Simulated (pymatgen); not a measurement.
# Simulated neutron powder pattern of Pt₃Te₄

Pt₃Te₄ is trigonal, space group R3̄m (No. 166). The neutron powder pattern was calculated from the crystal structure from 5° to 50° for neutrons of 1.225 Å (kinematic theory, the nuclei alone scatter, B factors of 0.8 to 0.9 Å²). Lines under 1 % of the strongest are left out.

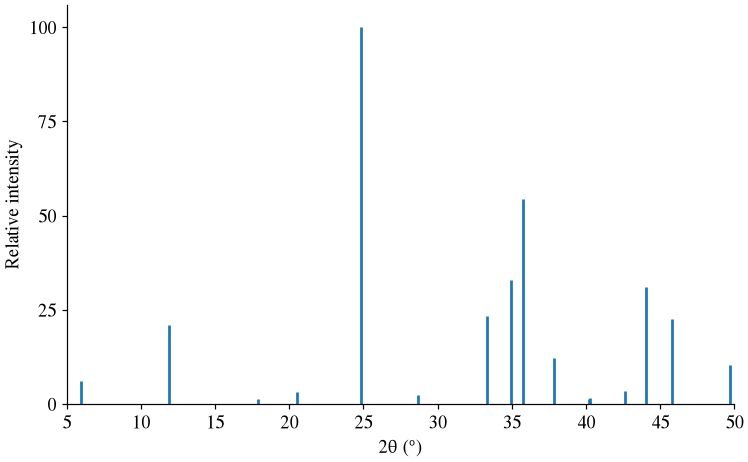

**Which spacing of lattice planes gives the strongest line?** d = λ / (2 sin θ) = 1.2250 / (2 × sin 12.400°) = 2.852 Å; the planes are (107).

**Where would the line at 35.78° stand with neutrons of 1.8 Å?** The spacing stays at 1.994 Å, so sin θ = 1.8 / (2 × 1.994) = 0.4514 and 2θ = 53.7°.

**(110) stands at 35.78° and (006) at 11.92°. What are a and c of this trigonal cell?** (110) gives a = d√(4(h² + hk + k²)/3) = 1.994 × 2.000 = 3.99 Å; (006) gives c = 6d = 6 × 5.898 = 35.39 Å.

Measured cost: 1.5 s on 1 thread of Arm Neoverse V1, shared host (pymatgen, neutron powder pattern, Te4Pt3).
